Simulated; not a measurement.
# The self-interstitial O_i (6-fold void) in ZrO2 (P2_1/c) at charge 0

How does the lattice of ZrO2 (P2_1/c) respond to O_i (6-fold void) at charge 0, and which states lie at the filling edge? The model is a cell of 96 host atoms with 1 O put in.

Method: plane-wave PAW DFT, r2SCAN; relaxation and single points of a defect supercell.

## 1. Starting point

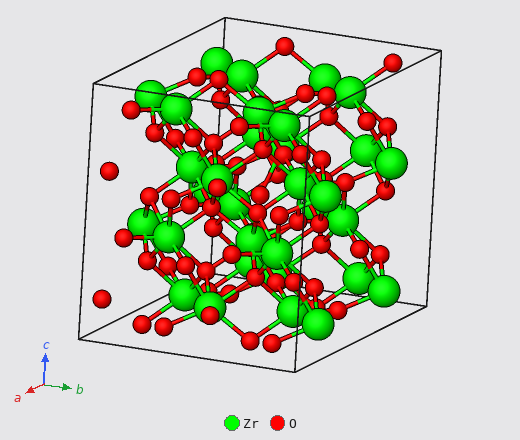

The cell as given, slightly off an axis (zirconium green, oxygen red). Bonds to atoms that aren't drawn are left out.

The cell holds 97 atoms: 32 Zr and 65 O. Cell: a = 10.304 Å, b = 10.454 Å, c = 10.658 Å, α = 90.0°, β = 99.4°, γ = 90.0°. It derives from ZrO2 (space group P2_1/c). Nearest the centre at fractional (0.042, 0.491, 0.255): O97 at 0.00 Å, Zr28 at 2.04 Å, O59 at 2.04 Å, O30 at 2.04 Å, O29 at 2.04 Å, O60 at 2.07 Å, O8 at 2.25 Å, Zr49 at 2.57 Å.

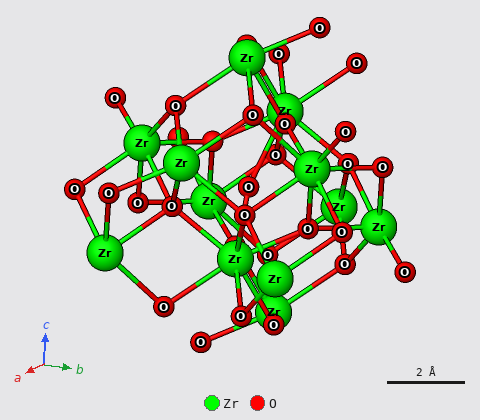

The atoms within 5 Å of the centre.

Screening for the image-charge correction: ε∞ = principal values (4.99, 5.46, 5.48), ε0 = principal values (17.55, 22.75, 24.92), computed on the host (DFPT, PBEsol, on the r2SCAN cell), and a cell off the functional's own equilibrium shifts the ionic part.

The cell's shortest repeat is 10.3 Å.

The total moment is held at 2 μB.

## 2. Relaxation, r2SCAN

Each atom starts 0.05 Å or so off its site in a random direction. Forces are taken at one point at (¼, ¼, ¼). The moment is locked at 2 μB to get this spin state; other moments, where tried, are runs of their own.

Contents of q0_M2.relax/input.yaml:

```yaml
crystal:
  lattice:
    - [5.15224347, 0.0, 0.0017641]
    - [0.0, 5.22701853, 0.0]
    - [-0.87177069, 0.0, 5.25741767]
  atoms:
    - { symbol: Zr, position: [0.72385629, 0.95788826, 0.79024022] }
    - { symbol: Zr, position: [0.72385629, 0.54211174, 0.29024022] }
    - { symbol: Zr, position: [0.27614371, 0.45788826, 0.70975978] }
    - { symbol: Zr, position: [0.27614371, 0.04211174, 0.20975978] }
    - { symbol: O, position: [0.06920478, 0.16631111, 0.84402482] }
    - { symbol: O, position: [0.06920478, 0.33368889, 0.34402482] }
    - { symbol: O, position: [0.55039683, 0.25737203, 0.02209313] }
    - { symbol: O, position: [0.44960317, 0.75737203, 0.47790687] }
    - { symbol: O, position: [0.55039683, 0.24262797, 0.52209313] }
    - { symbol: O, position: [0.44960317, 0.74262797, 0.97790687] }
    - { symbol: O, position: [0.93079522, 0.66631111, 0.65597518] }
    - { symbol: O, position: [0.93079522, 0.83368889, 0.15597518] }
  supercell: [2, 2, 2]
  defects:
    - { interstitial: { symbol: O, position: [0.042245, 0.490765, 0.254874] } }
basis:
  ecutwfc: 500
  xc_grid: 2
hamiltonian:
  xc: r2scan
  pseudopotentials: { kind: paw, paw: { folder: soft_1 } }
kpoints:
  mp_grid: { grid: [1, 1, 1], shift: [0.25, 0.25, 0.25] }
magnetization:
  spin_polarized: true
  initial_magnetization: 2
  spin_locking: { lock_magnetization: hard }
scf:
  occupations: { method: fixed }
  max_iter: 60
output:
  forces: true
  charged_corrections:
    epsilon: [[5.41, 0.0, 0.17], [0.0, 5.46, 0.0], [0.17, 0.0, 5.06]]
    static_epsilon: [[24.57, 0.0, 1.56], [0.0, 22.75, 0.0], [1.56, 0.0, 17.9]]
relax:
  f_tol: 0.02
  max_steps: 80
  random_displacement: { amplitude: 0.05, seed: 2531 }
checkpoint:
  write: "../q0_M2.relax.run"
  compress: false
  write_wavefunctions: true
  write_every: 100000
```

Run with:

```sh
$ dft run input.yaml --threads 32 --pin off --max-ram 56524MiB --backend cuda --events-out ev --progress --plain --runs-dir out --max-vram 78GiB
```

Output:

```text
Warning: This run holds its total moment fixed (magnetization.spin_locking.lock_magnetization: hard) and mixes its density by anderson or broyden (scf.mixing.algorithm, typed or taken by auto). Slabs  [...]
Engine: dft, aarch64-unknown-linux-gnu
[...]
Pseudopotential: Zr, paw, valence charge 12, recommended cutoff 500 eV (meta_gga), soft_1/Zr.paw
Pseudopotential: O, paw, valence charge 6, recommended cutoff 500 eV (meta_gga), soft_1/O.paw
Functional definition: r2SCAN
[...]
Crystal: 97 atoms, lattice volume = 1132.759 Å³
Basis set: ecut = 500 eV, 28759 PW (Γ), exchange–correlation on 160×160×160 points (8 copies of the dense FFT grid, shifted against one another)
Bands: 485, of which v1, the nominal top of the filled ones, is band 387 counted from 1 (386 counted from 0)
[...]
spin=Collinear: Resta preconditioning applied to the charge; magnetization (m = ρ↑ − ρ↓) channel mixes plain (no charge-response kernel on spin).
SCF iter   2: F=—  HF=-171379.854005 eV  |F-HF|=—  |Δ(HF+E_count)|=    2.35e0  Δρ=2.64e-2 (↑2.64e-2 ↓2.30e-2)  dr2=2.18e1  dr2_τ=5.47e-1  dr2_m=8.27e-1  M=2.000 μB ∫|m|=2.205 μB  β_m=1.20  ethr=3.10e- [...]
[...]
SCF iter  13: F=-171384.126843 eV  HF=-171384.126840 eV  |F-HF|=2.54e-6  |Δ(HF+E_count)|=   7.20e-6  Δρ=1.32e-5 (↑1.27e-5 ↓1.32e-5)  dr2=5.03e-6  dr2_τ=1.07e-7  dr2_m=2.21e-8  M=2.000 μB ∫|m|=2.212 μB [...]
SCF 1 converged in 13 iterations: F = -171384.126843 eV  dr2 = 5.03e-6
[...]
relax step   1: F+E_penalty+E_count = -171384.12684304 eV  Δ(F+E_penalty+E_count) = +0.000e0 eV  max|allowed force component| = 2.511e0 eV/Å  Δτ_max = 0.0000 Å  (13 SCF iters, dr2 threshold 1.00e-5 eV [...]
[...]
relax step   6: F+E_penalty+E_count = -171387.78172006 eV  Δ(F+E_penalty+E_count) = -1.563e-3 eV  max|allowed force component| = 1.478e-2 eV/Å  Δτ_max = 0.0092 Å  (9 SCF iters, accepted)
[...]
SCF converged after 2 iterations
[...]
```

It took 12 s on 1 × NVIDIA GB200 with 32 threads of Arm Neoverse V2, shared host; peak memory 3.1 GiB.

The steps of the relaxation:

```tsv
step	energy less that of the first step (eV)	largest force component (eV/Å)
1	0.0000	2.5106
2	-2.9745	1.0455
3	-3.5368	0.7992
4	-3.6254	0.2842
5	-3.6533	0.0473
6	-3.6549	0.0148
```

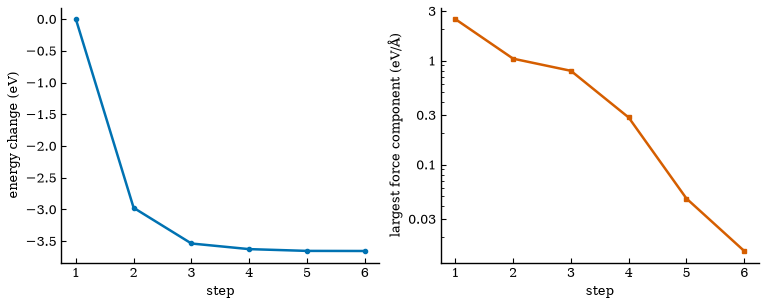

Energy and largest force along the relaxation.

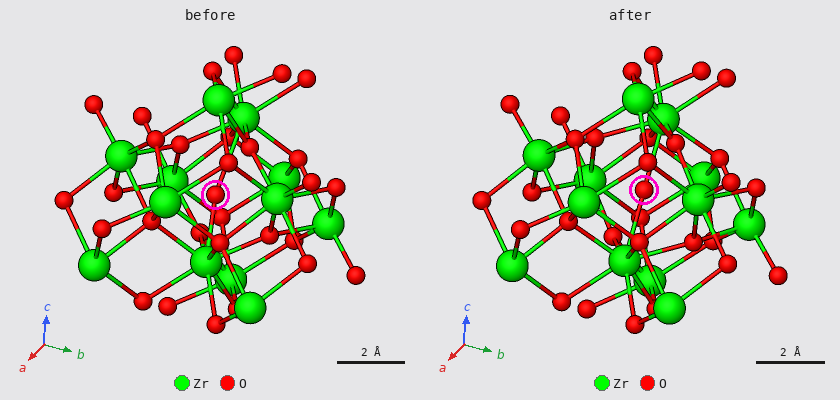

Before and after: the atoms that start within 5 Å of the centre. O97, which moves most, is ringed if it is among them.

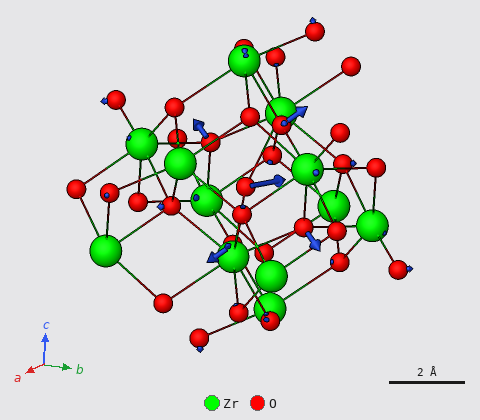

Displacements in the relaxation from the typed sites near the centre, exaggerated; the longest in the cell stands for 0.43 Å.

The atoms that moved most (Å, from the sites as typed, ahead of the random displacement):

```tsv
atom	dx	dy	dz	length
O97	-0.416	0.103	-0.041	0.431
O30	0.095	0.190	-0.123	0.245
O59	-0.087	-0.191	0.121	0.242
O29	-0.068	0.177	0.143	0.237
O60	0.072	-0.171	-0.134	0.229
O5	0.040	-0.058	-0.005	0.070
O8	0.052	-0.043	0.003	0.067
O84	-0.031	0.055	0.005	0.064
```

The largest force component ends at 0.0148 eV/Å, within the tolerance of 0.02 eV/Å. The energy fell by 3.65 eV, counted from the randomly displaced start.

Neighbours of O97 at the end:

```tsv
atom	distance (Å)
O29	2.203
O60	2.216
O30	2.226
Zr49	2.231
Zr28	2.232
O59	2.233
O8	2.720
O81	2.722
```

## 3. Single point on the relaxed structure

Defect states can disperse in a cell of this size, so the energy is taken again at a 2×2×2 shifted mesh, on the relaxed structure. This run also reports how far each state near the gap is spread, and the spin density at the nuclei.

The sampling is now a 2×2×2 shifted mesh.

Contents of q0_M2.point/input.yaml:

```yaml
crystal:
  checkpoint: "../q0_M2.relax.run"
  host: checkpoint
basis:
  ecutwfc: 500
  xc_grid: 2
hamiltonian:
  xc: r2scan
  pseudopotentials: { kind: paw, paw: { folder: soft_1 } }
kpoints:
  mp_grid: { grid: [2, 2, 2], shift: [0.5, 0.5, 0.5] }
magnetization:
  spin_polarized: true
  initial_magnetization: 2
  spin_locking: { lock_magnetization: hard }
scf:
  occupations: { method: fermi_dirac, width: 0.01 }
  max_iter: 60
output:
  forces: true
  eigenvalues: true
  charged_corrections:
    epsilon: [[5.41, 0.0, 0.17], [0.0, 5.46, 0.0], [0.17, 0.0, 5.06]]
    static_epsilon: [[24.57, 0.0, 1.56], [0.0, 22.75, 0.0], [1.56, 0.0, 17.9]]
    defect_position: [0.042245, 0.490765, 0.254874]
  eigenstates: { localisation: true }
  populations: true
  efg: {}
  band_densities: [{ bands: [v1, v1] }, { bands: [c1, c1] }]
  write_density: true
  write_potential: true
  volumetric_format: npy
  elf: true
checkpoint:
  read: "../q0_M2.relax.run"
  write: "../q0_M2.point.run"
  compress: false
  write_wavefunctions: false
  write_every: 100000
```

Output:

```text
[...]
crystal.checkpoint: the structure is that of <dir>, a `relax` run, at its step 6: its result, under r2scan at a charge of 0 e; 97 atoms read, 0 with a starting moment; crystal.structure_sha256 for thi [...]
Zr: output.efg is read without spin–orbit coupling, which moves field gradients at and beside such atoms by some per cent and up to a factor of two; PAW files take it under magnetization.noncollinear  [...]
[...]
Crystal: 97 atoms, lattice volume = 1132.759 Å³
Basis set: ecut = 500 eV, 28759 PW (Γ), exchange–correlation on 160×160×160 points (8 copies of the dense FFT grid, shifted against one another)
[...]
k-points: 4 of 8 (time reversal used)
[...]
SCF iter   1: F=—  HF=-171387.773436 eV  |F-HF|=—  |Δ(HF+E_count)|=         —  Δρ=2.94e-5 (↑2.12e-5 ↓2.94e-5)  dr2=1.42e-5  dr2_τ=2.62e-7  dr2_m=1.36e-6  M=2.000 μB ∫|m|=2.336 μB  β_m=1.20  ethr=7.16e [...]
[...]
SCF 1 converged in 5 iterations: F = -171387.773959 eV  dr2 = 5.15e-8
[...]
SCF converged after 5 iterations
[...]
--- Löwdin populations: 97 sites ---
[...]
spilling = 0.004133 (of n_electrons = 774.000000)
--- Band densities, each state counted as filled ---
[...]
```

It took 12 s on 1 × NVIDIA GB200 with 32 threads; peak memory 4 GiB; 3 min of CPU time.

Under r2SCAN at a 2×2×2 shifted mesh the largest force component on this structure is 0.02 eV/Å.

States next to the filling edge at the first k-point, on the run's own zero (eigenstates.tsv). The participation number counts the atoms that a state is spread over, of 97; bands count from 0.

```tsv
spin	band	energy (eV)	occupation	participation	largest share on	share
down	380	9.693	1.00	39.1	O59	0.07
down	381	9.734	1.00	44.5	O60	0.05
down	382	9.768	1.00	63.5	O11	0.03
down	383	9.825	1.00	44.6	O83	0.04
down	384	9.993	1.00	23.7	O12	0.05
down	385	10.031	1.00	23.8	O5	0.07
down	386	11.787	0.00	3.6	O97	0.49
down	387	12.318	0.00	2.9	O97	0.56
down	388	14.403	0.00	62.5	Zr13	0.03
down	389	14.500	0.00	63.9	Zr27	0.03
down	390	14.560	0.00	54.4	Zr49	0.05
up	382	9.739	1.00	57.6	O78	0.04
up	383	9.764	1.00	39.0	O47	0.04
up	384	9.832	1.00	22.9	O29	0.09
up	385	9.993	1.00	21.9	O65	0.06
up	386	10.043	1.00	16.0	O29	0.12
up	387	10.081	1.00	7.1	O30	0.21
up	388	14.401	0.00	62.6	Zr13	0.03
up	389	14.496	0.00	63.9	Zr27	0.03
up	390	14.560	0.00	56.1	Zr49	0.05
up	391	14.680	0.00	60.0	Zr52	0.03
up	392	14.740	0.00	58.1	Zr40	0.04
```

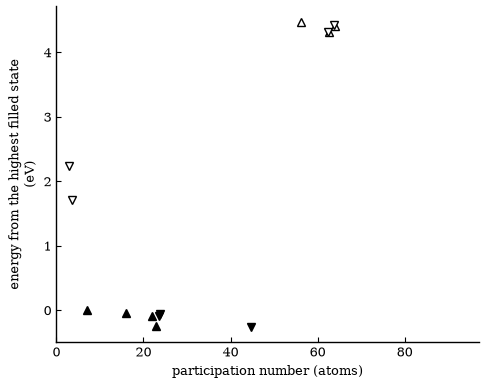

States next to the filling edge at the first k-point: energy against spread. Filled marks are occupied, open marks empty; triangles up and down are the spins.

Under r2SCAN at the first k-point of a 2×2×2 shifted mesh, the highest filled state is spin up, spread over 7 of 97 atoms, and the lowest empty one, 1.71 eV above it, is spin down, spread over 4 of 97 atoms.

The largest moments in the atoms' spheres: O97 1.15, O30 0.21, O59 0.20, O29 0.20, O60 0.19, O42 0.01 μB.

Contact couplings A = (2/3) μ0 ge μB gN μN ρs / (2S h), for each element's most abundant magnetic isotope:

```tsv
atom	isotope	distance from the centre (Å)	contact spin density (e/Å³)	A (MHz)
O97	17O	0.43	1.14	-51.4
O29	17O	2.26	0.496	-22.3
O60	17O	2.24	0.470	-21.1
O30	17O	2.27	0.410	-18.4
O59	17O	2.28	0.399	-17.9
Zr49	91Zr	2.53	-0.327	10.1
Zr28	91Zr	1.99	-0.325	10.0
Zr27	91Zr	2.88	-0.107	3.3
Zr50	91Zr	3.11	-0.0998	3.1
Zr74	91Zr	3.60	-0.0674	2.1
```

From the caveats of place-levels on the r2SCAN run of this state at a 2×2×2 shifted mesh, each cut to its opening words:

- charge 0 (2 μB): flagged: stability check not made

## 4. What came out

* charge: 0
* total moment: 2.00 μB, locked in the input
* energy over the lowest state of this charge, uncorrected: 1.03 eV
* energy gained in the first finished relaxation of this state as set up: 3.65 eV, from the start as set up
* largest displacement from the places given at the start: 0.43 Å
* neighbours of O97: O 2.20, O 2.22, O 2.23, Zr 2.23, Zr 2.23, O 2.23 Å
* highest filled state at the first k-point: spin up, spread over 7 of 97 atoms
* lowest empty state at the first k-point: 1.71 eV above it, spin down, spread over 4 of 97 atoms
* largest moment in an atom's sphere: 1.15 μB on O97
* largest contact hyperfine coupling: -51 MHz (17O, O97)

**Reading.** At charge 0 the cell relaxes by 3.65 eV from its start (a figure that depends in part on that start) in its first finished relaxation; after the last one (r2SCAN) atoms stand up to 0.43 Å from the places given at the start; at the first k-point the highest filled state is spread over 7 of 97 atoms and the lowest empty one lies 1.71 eV above it. place-levels (r2SCAN) holds charge 0 at 0 μB (lowest) and 2 μB (1.03 eV over the lowest), and puts (+1/0) at 0.37 eV and (0/−1) at 2.00 eV (no change of the lowest state) above the valence top, with a gap of 4.16 eV. Another run of this charge, with another spin or start, lies 1.03 eV lower under r2SCAN at a 2×2×2 shifted mesh, so this is not the ground state. The energy fell by 3.655 eV from the randomly displaced start; against the sites as typed, O97 ends farthest off, by 0.43 Å. What this leaves open: r2SCAN makes the gap too small and tends to spread out bound carriers.

[Logs are printed without paths, hosts, clocks, repeated set-up lines and the standing remarks that a program may print on its own settings, such as how far it seeks lower states.]

[Hosts, paths, dates, database ids (printed as entryN), source tags and the programs' standing remarks are cut or masked in the printed files.]

[A defect's name tells the site on which it was built; relaxed atoms can leave that site.]

[For some hosts the program warned that the k-mesh of the response run may be too coarse for force constants and the static dielectric constant; such warnings are not shown here.]
